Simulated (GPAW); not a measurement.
**Be2C (Fm-3m): dielectric function**

Aim: the dielectric function of Be2C (Fm-3m), with and without local fields.

Method: PBE and many-body steps on it, plane waves, in GPAW 26.7.0.

The database entry behind the starting cell differs from later determinations by our own check (0.1 to 0.3 % short, probably kX units), so it need not match the best structure at ambient conditions.

### 1. Set-up

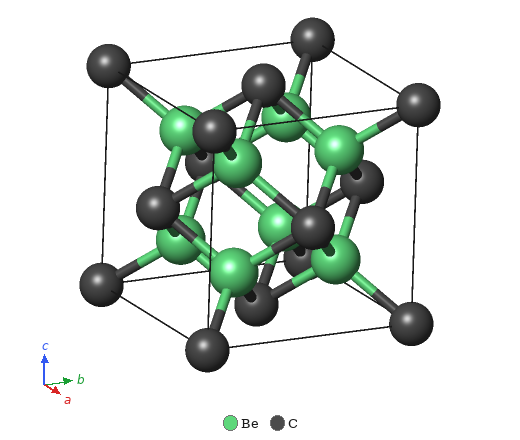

The cell as given, slightly off an axis (beryllium green, carbon dark grey). This picture shows the conventional cell, with its axes. Some periodic images of atoms are drawn too.

Structure file:

```cif
data_structure
_symmetry_space_group_name_H-M 'P 1'
_symmetry_Int_Tables_number 1
_cell_length_a 3.0618
_cell_length_b 3.0618
_cell_length_c 3.0618
_cell_angle_alpha 60.000
_cell_angle_beta 60.000
_cell_angle_gamma 60.000
_cell_volume 20.30
loop_
_atom_site_label
_atom_site_type_symbol
_atom_site_fract_x
_atom_site_fract_y
_atom_site_fract_z
_atom_site_occupancy
Be1 Be 0.25000 0.25000 0.25000 1
Be2 Be 0.75000 0.75000 0.75000 1
C3 C 0.00000 0.00000 0.00000 1
```

The cell and positions come from the Crystallography Open Database and are kept as given unless a step says otherwise.

### 2. Empty states on the mesh, 10×10×10 mesh, 26 bands

This step: GPAW 26.7.0; DFT, PBE, plane waves, PAW.

The sums over transitions need many empty states on a uniform mesh; this step solves for them.

Input file run.py:

```python
import json
import numpy as np
from gpaw.mpi import world
from gpaw import GPAW

calc = GPAW('gs.gpw').fixed_density(kpts={'size': (10, 10, 10), 'gamma': True},
    nbands=32,
    convergence={'bands': 26},
    txt='nscf.txt')
calc.write('full.gpw', mode='all')
res = {}
kpts = calc.get_ibz_k_points()
res['kpts'] = kpts
res['eigenvalues'] = [calc.get_eigenvalues(kpt=k) for k in range(len(kpts))]
res['n_electrons'] = calc.get_number_of_electrons()

if world.rank == 0:
    with open('result.json', 'w') as f:
        json.dump(res, f, default=lambda x: x.tolist())
```

Run with:

```
$ mpirun -n 4 gpaw python run.py
```

Numbers of over 12 decimals in the logs are rounded to 6 here.

The program printed:

```text
Diagonalizing LCAO Hamiltonian
Converting LCAO to pw mode
convergence criteria:
- Maximum integral of absolute [eigenst]ate change: 4e-08 eV^2 / valence electron
maximum number of iterations: 100

SCF iterations
|iter     |     time |      energy | eigst |  dens |
|iter:   1|  |             | +3.40 |       |
|iter:   2|  |             | +1.75 |       |
|iter:   3|  |             | -0.33 |       |
[...]
|iter:   7|  |             | -6.10 |       |
|iter:   8|  |             | -7.00 |       |
|iter:   9|  |             | -7.70c|       |
SCF steps: 9
  __  _  _
 | _ |_)|_||  |
 |__||  | ||/\| - 26.7.0

Input parameters:
  mode=PW(ecut=600.0),
  convergence={'bands': 26},
  gpts=array([18, 18, 18]),
  kpts=MonkhorstPack(size=(10, 10, 10), gamma=True),
  maxiter=100,
  nbands=32,
  occupations=Occupations(name='fermi-dirac', width=0.001, fixmagmom=False),
  parallel={},
  xc=XC(name='PBE')
# Writing to full.gpw (mode='all')
  [... matrices ...]

timing:  # [seconds]
  Total: 0.069  # ━━━━━━━━━━━━━━━━━━━━━━━━━━━━━━━━━━━━━━━━━━━━━━━━━━━━━━━━━━━
```

Run time: 10 s. Hardware: 4 MPI ranks of Intel Xeon Platinum 8223CL at 3.00GHz (Skylake/Cascade Lake), shared host; peak memory 0.65 GiB; 40 s of CPU time.

Numbers from this step:

- gap: 1.161 eV
- k of the valence top: 0, 0, 0
- k of the conduction bottom: 0.5, 0.5, 0
- least direct gap: 4.109 eV
- k points computed: 47
- lowest point of the top converged band, above the valence top: 44.28 eV

On this mesh the gap is 1.161 eV.

### 3. RPA response

The response function is computed on a frequency grid, with local fields up to the given cutoff.

This step: linear response, RPA, on PBE, plane waves, PAW.

Input file run.py:

```python
import json
import numpy as np
from gpaw.mpi import world
from gpaw.response.df import DielectricFunction

df = DielectricFunction('full.gpw',
    ecut=50,
    nbands=26,
    eta=0.2,
    frequencies={'type': 'nonlinear', 'domega0': 0.05, 'omega2': 10.0},
    intraband=False,
    txt='df.txt')
res = {'optical': {}, 'eels': []}
for d in 'x':
    y0, y = df.get_dielectric_function(direction=d, xc='RPA', filename=None)
    res['optical'][d] = [y0.real, y0.imag, y.real, y.imag]
res['w'] = df.get_frequencies()
for q_c in [[0.1, 0, 0], [0.2, 0, 0], [0.5, 0, 0], [0.8, 0, 0], [1.2, 0, 0]]:
    res['eels'].append(df.get_eels_spectrum(q_c=q_c, xc='RPA', filename=None))

if world.rank == 0:
    with open('result.json', 'w') as f:
        json.dump(res, f, default=lambda x: x.tolist())
```

Run with:

```
$ mpirun -n 4 gpaw python run.py
```

The program printed:

```text
Using integrator: PointIntegrator
NonLinearFrequencyDescriptor(from 0.000 to 69.230 eV, 359 points)
Nonperiodic BCs:  [False False False]
Using integrator: PointIntegrator
NonLinearFrequencyDescriptor(from 0.000 to 69.230 eV, 359 points)
Nonperiodic BCs:  [False False False]

Calculating chi0 body with:
    Ground state adapter containing:
    Number of spins: 1
    Number of kpoints: 1000
    Number of irreducible kpoints: 47
    Number of completely occupied states: 4
    Number of partially occupied states: 4
    Occupied states memory: 0.35595703125 M / cpu

    Linear response parametrization:
    q_c: [0.0, 0.0, 0.0]
    Number of frequency points: 359
    Planewave cutoff: 50.0
    Number of bands: 26
    Number of planewaves: 15
    Broadening (eta): 0.2
    comm.size: 4
    kncomm.size: 4
    blockcomm.size: 1

    Memory estimate of potentially large arrays:
        chi0_wGG: 1.232529 M / cpu
Integrating chi0 body.

Symmetries of q_c:
    Direct symmetries (Uq -> q): 48
    Indirect symmetries (TUq -> q): 0
In total 48 allowed symmetries.

  [... matrices ...]
47 groups of equivalent kpoints. 95.3% reduction.

Integral kind: spectral function

Calculating chi0 optical extensions with:
    Ground state adapter containing:
    Number of spins: 1
    Number of kpoints: 1000
    Number of irreducible kpoints: 47
    Number of completely occupied states: 4
    Number of partially occupied states: 4
    Occupied states memory: 0.35595703125 M / cpu

    Linear response parametrization:
    Number of frequency points: 359
    Planewave cutoff: 50.0
    Number of bands: 26
    Number of planewaves: 15
    Broadening (eta): 0.2
Integrating chi0 head and wings.

Symmetries of q_c:
    Direct symmetries (Uq -> q): 48
    Indirect symmetries (TUq -> q): 0
In total 48 allowed symmetries.

  [... matrices ...]
47 groups of equivalent kpoints. 95.3% reduction.

Integral kind: spectral function wings

Calculating chi0 body with:
    Ground state adapter containing:
    Number of spins: 1
    Number of kpoints: 1000
    Number of irreducible kpoints: 47
    Number of completely occupied states: 4
    Number of partially occupied states: 4
    Occupied states memory: 0.35595703125 M / cpu

    Linear response parametrization:
    q_c: [0.1, 0.0, 0.0]
    Number of frequency points: 359
    Planewave cutoff: 50.0
    Number of bands: 26
    Number of planewaves: 15
    Broadening (eta): 0.2
    comm.size: 4
    kncomm.size: 4
    blockcomm.size: 1

    Memory estimate of potentially large arrays:
        chi0_wGG: 1.232529 M / cpu
Integrating chi0 body.

Symmetries of q_c:
    Direct symmetries (Uq -> q): 6
    Indirect symmetries (TUq -> q): 0
In total 6 allowed symmetries.

  [... matrices ...]
220 groups of equivalent kpoints. 78.0% reduction.

Integral kind: spectral function

[... 4 further calls ...]
```

Elapsed: 11 s, on 4 MPI ranks; peak memory 0.78 GiB.

This step gave:

| Quantity | Value |
| --- | --- |
| ε at zero frequency | 6.659 |
| the same without local fields | 7.100 |

The static value is 6.66.

The ε₂ has structure finer than the step of the table below, so its rows give means over 5 eV, whole bins alone (the curve runs from 0 to 39.8 eV). Peaks (eV: height): xx, no local fields 7.2: 23.8; xx, local fields 7.2: 20.7.

RPA, broadening 0.2 eV. The ε₂ by photon energy; means over each step:

```
photon energy (eV)  xx, no local fields  xx, local fields
                 5                 5.95              5.04
                10                 7.42              7.44
                15                 1.24              1.34
                20                0.351             0.373
                25                0.332             0.334
                30                0.181             0.179
                35               0.0754            0.0883
```

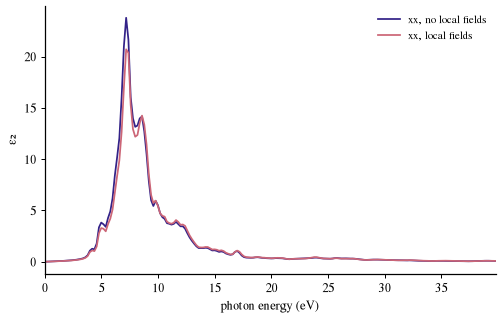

ε₂, plotted against photon energy.

The loss function, xx has structure finer than the step of the table below, so its rows give means over 2 eV, whole bins alone (the curve runs from 0 to 39.8 eV). Peaks (eV: height): 21.6: 3.96, 24.4: 2.38.

Optical limit, local fields. Loss function, xx against energy loss; means over each step:

```
energy loss (eV)  loss function, xx
               2            0.00199
               4             0.0104
               6             0.0285
               8             0.0658
              10              0.124
              12              0.182
              14              0.259
              16              0.470
              18              0.733
              20               1.98
              22               3.02
              24               2.04
              26               1.82
              28               1.50
              30              0.951
              32              0.592
              34              0.318
              36              0.239
              38              0.152
```

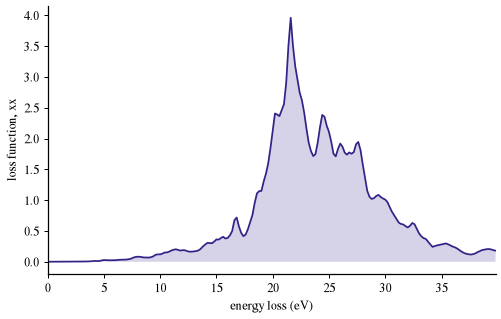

Loss function, xx against energy loss.

The -Im 1/eps(q) has structure finer than the step of the table below, so its rows give means over 2.5 eV, whole bins alone (the curve runs from 0 to 39.8 eV). Peaks (eV: height): q = 0.251 1/A 21.60: 3.11; q = 0.503 1/A 20.80: 2.37, 23.20: 2.23, 26.00: 2.47; q = 1.257 1/A 21.00: 0.970, 26.80: 1.66, 32.60: 1.15; q = 2.011 1/A 22.00: 0.628, 25.20: 0.617, 34.20: 0.804; q = 3.016 1/A 25.80: 0.256, 34.40: 0.355.

RPA, local fields; q along the first reciprocal vector. -Im 1/eps(q) against energy loss; means over each step:

```
energy loss (eV)  q = 0.251 1/A  q = 0.503 1/A  q = 1.257 1/A  q = 2.011 1/A  q = 3.016 1/A
             2.5        0.00242        0.00214        0.00155        0.00115        0.00116
             5.0         0.0165         0.0124        0.00695        0.00733         0.0151
             7.5         0.0477         0.0411         0.0299         0.0376         0.0516
            10.0          0.121          0.109         0.0740         0.0967          0.104
            12.5          0.185          0.180          0.161          0.145          0.120
            15.0          0.314          0.281          0.214          0.158          0.126
            17.5          0.618          0.623          0.455          0.218          0.136
            20.0           1.77           1.63          0.839          0.393          0.197
            22.5           2.49           1.98          0.686          0.574          0.205
            25.0           2.10           2.13           1.21          0.578          0.242
            27.5           1.79           1.87           1.57          0.521          0.212
            30.0           1.07           1.18           1.31          0.604          0.218
            32.5          0.598          0.682           1.04          0.658          0.276
            35.0          0.318          0.351          0.805          0.653          0.293
            37.5          0.183          0.218          0.598          0.514          0.191
```

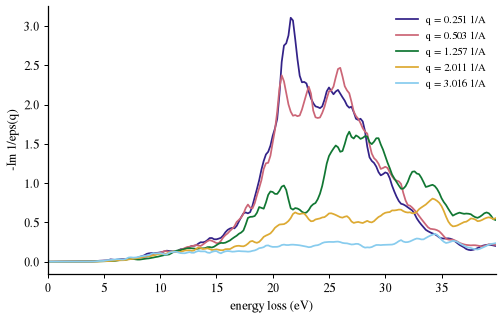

-Im 1/eps(q), plotted against energy loss.

### 4. ALDA response

This step: linear response, ALDA, on PBE, plane waves, PAW.

run.py: that of step 3 with these lines changed.

```diff
@@ -14,7 +14,7 @@
 for d in 'x':
-    y0, y = df.get_dielectric_function(direction=d, xc='RPA', filename=None)
+    y0, y = df.get_dielectric_function(direction=d, xc='ALDA', filename=None)
     res['optical'][d] = [y0.real, y0.imag, y.real, y.imag]
 res['w'] = df.get_frequencies()
-for q_c in [[0.1, 0, 0], [0.2, 0, 0], [0.5, 0, 0], [0.8, 0, 0], [1.2, 0, 0]]:
-    res['eels'].append(df.get_eels_spectrum(q_c=q_c, xc='RPA', filename=None))
+for q_c in [[0.5, 0, 0]]:
+    res['eels'].append(df.get_eels_spectrum(q_c=q_c, xc='ALDA', filename=None))
```

Run with:

```
$ mpirun -n 4 gpaw python run.py
```

The program printed:

```text
Using integrator: PointIntegrator
NonLinearFrequencyDescriptor(from 0.000 to 69.230 eV, 359 points)
Nonperiodic BCs:  [False False False]
Using integrator: PointIntegrator
NonLinearFrequencyDescriptor(from 0.000 to 69.230 eV, 359 points)
Nonperiodic BCs:  [False False False]

Calculating chi0 body with:
    Ground state adapter containing:
    Number of spins: 1
    Number of kpoints: 1000
    Number of irreducible kpoints: 47
    Number of completely occupied states: 4
    Number of partially occupied states: 4
    Occupied states memory: 0.35595703125 M / cpu

    Linear response parametrization:
    q_c: [0.0, 0.0, 0.0]
    Number of frequency points: 359
    Planewave cutoff: 50.0
    Number of bands: 26
    Number of planewaves: 15
    Broadening (eta): 0.2
    comm.size: 4
    kncomm.size: 4
    blockcomm.size: 1

    Memory estimate of potentially large arrays:
        chi0_wGG: 1.232529 M / cpu
Integrating chi0 body.

Symmetries of q_c:
    Direct symmetries (Uq -> q): 48
    Indirect symmetries (TUq -> q): 0
In total 48 allowed symmetries.

  [... matrices ...]
47 groups of equivalent kpoints. 95.3% reduction.

Integral kind: spectral function

Calculating chi0 optical extensions with:
    Ground state adapter containing:
    Number of spins: 1
    Number of kpoints: 1000
    Number of irreducible kpoints: 47
    Number of completely occupied states: 4
    Number of partially occupied states: 4
    Occupied states memory: 0.35595703125 M / cpu

    Linear response parametrization:
    Number of frequency points: 359
    Planewave cutoff: 50.0
    Number of bands: 26
    Number of planewaves: 15
    Broadening (eta): 0.2
Integrating chi0 head and wings.

Symmetries of q_c:
    Direct symmetries (Uq -> q): 48
    Indirect symmetries (TUq -> q): 0
[...]
In total: 1.0 of the surface norm square could be covered on average

    RSHE of atom 2
      (l,m)   max weight  avg weight  included
[...]
In total: 1.0 of the surface norm square is covered on average
      In total: 1.0 of the surface norm square could be covered on average

  [... matrices ...]

Calculating chi0 body with:
    Ground state adapter containing:
    Number of spins: 1
    Number of kpoints: 1000
    Number of irreducible kpoints: 47
    Number of completely occupied states: 4
    Number of partially occupied states: 4
    Occupied states memory: 0.35595703125 M / cpu

    Linear response parametrization:
    q_c: [0.5, 0.0, 0.0]
    Number of frequency points: 359
    Planewave cutoff: 50.0
    Number of bands: 26
    Number of planewaves: 14
    Broadening (eta): 0.2
    comm.size: 4
    kncomm.size: 4
    blockcomm.size: 1

    Memory estimate of potentially large arrays:
        chi0_wGG: 1.073669 M / cpu
Integrating chi0 body.

Symmetries of q_c:
    Direct symmetries (Uq -> q): 12
    Indirect symmetries (TUq -> q): 0
In total 12 allowed symmetries.

  [... matrices ...]
116 groups of equivalent kpoints. 88.4% reduction.

Integral kind: spectral function

Calculating ALDA kernel
Calculating f(G)
    Calculating PAW corrections

    RSHE of atom 0
      (l,m)   max weight  avg weight  included
[...]
In total: 1.0 of the surface norm square is covered on average
      In total: 1.0 of the surface norm square could be covered on average

    RSHE of atom 1
      (l,m)   max weight  avg weight  included
[...]
In total: 1.0 of the surface norm square is covered on average
      In total: 1.0 of the surface norm square could be covered on average

    RSHE of atom 2
      (l,m)   max weight  avg weight  included
[...]
[... further lines of this kind ...]
[...]
(4,-2)  0.00000000  0.00000000  yes
      (4,-1)  0.00000000  0.00000000  yes
      In total: 1.0 of the surface norm square is covered on average
      In total: 1.0 of the surface norm square could be covered on average
```

It took 6 s on 4 MPI ranks; peak memory 0.76 GiB.

This step gave:

```
ε at zero frequency           : 6.761
the same without local fields : 7.100
```

The static value is 6.76.

The ε₂ has structure finer than the step of the table below, so its rows give means over 5 eV, whole bins alone (the curve runs from 0 to 39.8 eV). Peaks (eV: height): xx, no local fields 7.2: 23.8; xx, local fields 7.2: 21.6.

ALDA, broadening 0.2 eV. ε₂ against photon energy; means over each step:

```
photon energy (eV)  xx, no local fields  xx, local fields
                 5                 5.95              5.25
                10                 7.42              7.44
                15                 1.24              1.32
                20                0.351             0.369
                25                0.332             0.333
                30                0.181             0.183
                35               0.0754            0.0859
```

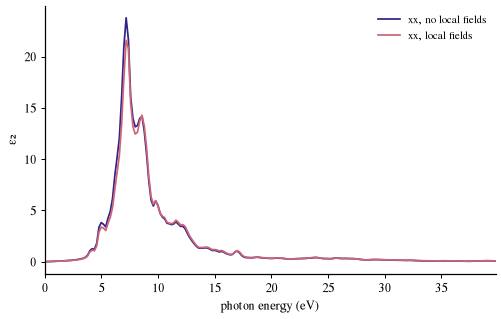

ε₂ against photon energy.

### 5. RPA response, fewer bands (10×10×10 mesh, 6 bands, screening to 50 eV, broadening 0.2 eV)

This step: linear response, RPA, on PBE, plane waves, PAW.

run.py: that of step 4 with these lines changed.

```diff
@@ -7,3 +7,3 @@
     ecut=50,
-    nbands=26,
+    nbands=6,
     eta=0.2,
@@ -14,7 +14,7 @@
 for d in 'x':
-    y0, y = df.get_dielectric_function(direction=d, xc='ALDA', filename=None)
+    y0, y = df.get_dielectric_function(direction=d, xc='RPA', filename=None)
     res['optical'][d] = [y0.real, y0.imag, y.real, y.imag]
 res['w'] = df.get_frequencies()
-for q_c in [[0.5, 0, 0]]:
-    res['eels'].append(df.get_eels_spectrum(q_c=q_c, xc='ALDA', filename=None))
+for q_c in []:
+    res['eels'].append(df.get_eels_spectrum(q_c=q_c, xc='RPA', filename=None))
```

Run with:

```
$ mpirun -n 4 gpaw python run.py
```

The program printed:

```text
Using integrator: PointIntegrator
NonLinearFrequencyDescriptor(from 0.000 to 24.663 eV, 245 points)
Nonperiodic BCs:  [False False False]
Using integrator: PointIntegrator
NonLinearFrequencyDescriptor(from 0.000 to 24.663 eV, 245 points)
Nonperiodic BCs:  [False False False]

Calculating chi0 body with:
    Ground state adapter containing:
    Number of spins: 1
    Number of kpoints: 1000
    Number of irreducible kpoints: 47
    Number of completely occupied states: 4
    Number of partially occupied states: 4
    Occupied states memory: 0.35595703125 M / cpu

    Linear response parametrization:
    q_c: [0.0, 0.0, 0.0]
    Number of frequency points: 245
    Planewave cutoff: 50.0
    Number of bands: 6
    Number of planewaves: 15
    Broadening (eta): 0.2
    comm.size: 4
    kncomm.size: 4
    blockcomm.size: 1

    Memory estimate of potentially large arrays:
        chi0_wGG: 0.841141 M / cpu
Integrating chi0 body.

Symmetries of q_c:
    Direct symmetries (Uq -> q): 48
    Indirect symmetries (TUq -> q): 0
In total 48 allowed symmetries.

  [... matrices ...]
47 groups of equivalent kpoints. 95.3% reduction.

Integral kind: spectral function

Calculating chi0 optical extensions with:
    Ground state adapter containing:
    Number of spins: 1
    Number of kpoints: 1000
    Number of irreducible kpoints: 47
    Number of completely occupied states: 4
    Number of partially occupied states: 4
    Occupied states memory: 0.35595703125 M / cpu

    Linear response parametrization:
    Number of frequency points: 245
    Planewave cutoff: 50.0
    Number of bands: 6
    Number of planewaves: 15
    Broadening (eta): 0.2
Integrating chi0 head and wings.

Symmetries of q_c:
    Direct symmetries (Uq -> q): 48
    Indirect symmetries (TUq -> q): 0
In total 48 allowed symmetries.

  [... matrices ...]
47 groups of equivalent kpoints. 95.3% reduction.

Integral kind: spectral function wings
```

Run time: 4.8 s. Hardware: 4 MPI ranks; peak memory 0.68 GiB.

Numbers from this step:

```
ε at zero frequency           : 5.542
the same without local fields : 5.896
```

(Continued in part 2 of 2.)

[Paths, hosts, dates, memory and timing lines, banners, echoed tables and standing remarks are left out of the program output.]

[Logs are printed without paths, hosts, clocks, repeated set-up lines and the standing remarks that a program may print on its own settings, such as how far it seeks lower states.]

[Runs of the session that timed out or met a known fault of the program may be left out.]

[Hosts, paths, dates, database ids (printed as entryN), source tags and the programs' standing remarks are cut or masked in the printed files.]
